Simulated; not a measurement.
# How the lattice of BeS takes up heat

BeS (space group F4̄3m, No. 216); a = 4.796 Å. The phonons behind the curve were computed with LDA by density-functional perturbation theory on 4 × 4 × 4 wavevectors (a plane-wave cutoff of 420 eV and 8 × 8 × 8 k-points), at the computed lattice constants.

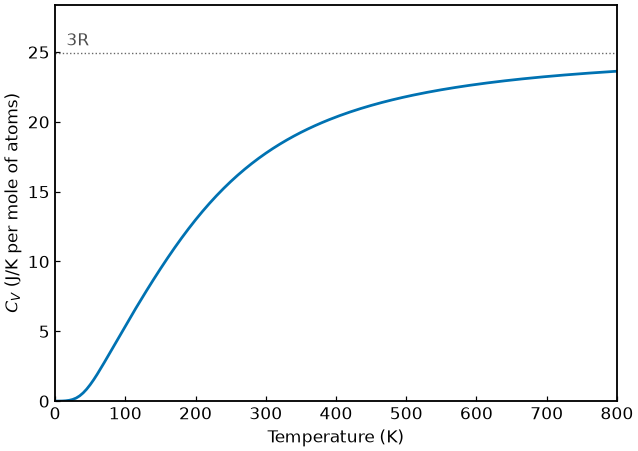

At 300 K the heat capacity is 17.8 J/K per mole of atoms, 71 % of the classical 3R = 24.9. Half of 3R is reached at 192 K and 90 % at 568 K. The highest phonon frequency is 680 cm⁻¹, which corresponds to 978 K: far below that temperature the stiffest modes are hardly excited. All of this is harmonic, at constant volume.

Cost of the run (DFPT phonons, LDA, BeS, 2 atoms, k-mesh 8×8×8, cutoff 420 eV, q-mesh 4×4×4): 17 s of wall time on 4 threads of Arm Neoverse V2, shared host.
